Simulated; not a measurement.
**BW2 (I4/mcm): single point from a YAML input**

Aim: a single point from a YAML input, for BW2 (I4/mcm), run from a script.

Program: an electronic-structure code through its Python package. Level of theory: DFT PBE, plane waves, PAW. These are calculated values, not measurements.

### Step 1. The system

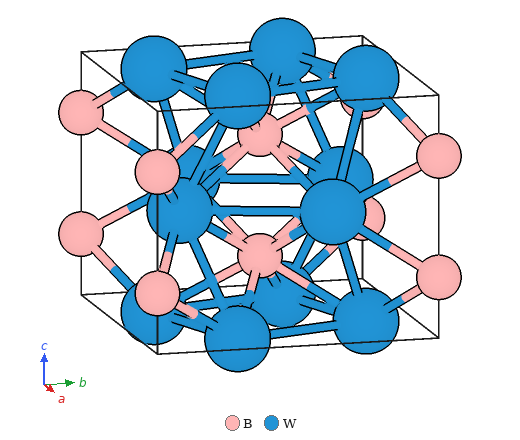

The structure that the script starts from, seen slightly off an axis (boron pink, tungsten blue). The cell is the conventional one. Atoms on cell faces are repeated.

scf.yaml, read by the script:

```yaml
crystal:
  lattice:
    - [-2.784, 2.784, 2.372]
    - [2.784, -2.784, 2.372]
    - [2.784, 2.784, -2.372]
  atoms:
    - { symbol: B, position: [0.25, 0.25, 0.0] }
    - { symbol: B, position: [0.75, 0.75, 0.0] }
    - { symbol: W, position: [0.6692, 0.1692, 0.8384] }
    - { symbol: W, position: [0.1692, 0.3308, 0.5] }
    - { symbol: W, position: [0.3308, 0.8308, 0.1616] }
    - { symbol: W, position: [0.8308, 0.6692, 0.5] }
kpoints:
  mp_grid: { grid: [6, 6, 6] }
hamiltonian:
  xc: pbe
scf:
  occupations: { method: gaussian, width: 0.1 }
basis:
  ecutwfc: 420
output:
  forces: true
  stress: true
```

### Step 2. The script

yaml_run_bw2.py

```python
"""Run a YAML input for BW2 from Python."""

import json

import dft as az
import numpy as np
import yaml

with open("scf.yaml") as handle:
    tree = yaml.safe_load(handle)
print("sections:", list(tree))
out = az.Session.from_dict(tree).plan().execute()
r = out.report

energy = r["free_energy_ev"]
print("BW2: {:.6f} eV = {:.6f} Ry = {:.6f} Ha".format(energy, energy / 13.605693, energy / 27.211386))
print("Fermi level {:.4f} eV, {} k-points, {} symmetry operations".format(r["fermi_energy_ev"], r["n_kpoints"], r["n_symmetry_ops"]))

# the stress is positive in compression
print("pressure by term (GPa)")
for term, tensor in r["stress_terms_gpa"].items():
    if np.any(tensor):
        print(f"  {term:28s} {np.trace(np.array(tensor)) / 3:12.3f}")
print(f"  {'total':28s} {np.trace(np.array(r['stress_gpa'])) / 3:12.3f}")

keep = ["free_energy_ev", "energy_sigma0_ev", "fermi_energy_ev", "n_iterations", "converged", "magnetization_mub", "n_kpoints"]
with open("bw2.json", "w") as handle:
    json.dump({key: r[key] for key in keep}, handle, indent=1)

print("doubts on the final state:", r["published_state_doubts"] or "none")
print("warnings:", sorted({n["data"]["kind"] for n in out.notices if n["data"].get("severity") in ("warning", "doubt")}) or "none")
```

### Step 3. Launch

Run with:

```
$ python yaml_run_bw2.py
```

The log of the run:

```text
sections: ['crystal', 'kpoints', 'hamiltonian', 'scf', 'basis', 'output']
BW2: -41852.705931 eV = -3076.117176 Ry = -1538.058588 Ha
Fermi level 21.7914 eV, 30 k-points, 16 symmetry operations
pressure by term (GPa)
  kinetic                          2765.516
  hartree                           673.049
  ewald                           -4816.357
  local_pseudopotential            2159.864
  nonlocal_pseudopotential         -364.168
  augmentation                      231.864
  nlcc                             -843.581
  xc                                198.468
  augmentation_tail                   0.002
  scf_correction                     -0.000
  pulay_correction                    0.124
  total                               4.781
doubts on the final state: none
warnings: none
```

Run time: 2.3 s. Hardware: 1 thread of Intel Xeon 6975P-C (Granite Rapids), shared host; peak memory 0.43 GiB.

It wrote bw2.json:

```json
{
 "free_energy_ev": -41852.70593064792,
 "energy_sigma0_ev": -41852.69995471552,
 "fermi_energy_ev": 21.791399563125655,
 "n_iterations": 6,
 "converged": true,
 "magnetization_mub": 0.0,
 "n_kpoints": 30
}
```

Lines on the test bed's own set-up are left out of the output.

### Step 4. The run's own record

From the engine's report, whether the script printed it or not:

```csv
item,value
SCF cycles in all,6
k-points solved,30
plane waves,1463
bands,37
valence electrons,62
free energy (eV),-41852.70593
Fermi level (eV),21.791
"lowest empty less highest filled level on the mesh, by band count (eV)",-1.080
pressure (GPa; positive when compressed),4.78
```

### Step 5. Outcome

| quantity | value |
| --- | --- |
| free energy | -41852.7059 eV (-6975.4510 eV/atom) |
| gap on the mesh | none |
| pressure | 4.78 GPa |
| largest force | 0.089 eV/Å |

What this shows: The mesh shows no gap. The pressure of 4.8 GPa means that the cell would grow if relaxed at this level. Forces reach 0.09 eV/Å, so the atoms aren't at rest. Caveats:
- No spin polarisation was allowed.
- For a metal this k-point mesh is coarse: on a finer one energies can move by several to tens of meV an atom and pressures by half a GPa or more, differences at one mesh by less.
- The zero of the levels is a convention of the potentials, so an absolute Fermi energy is no work function.
- Pressure is positive in compression.
- Spin-orbit coupling, which matters for elements this heavy, is left out.
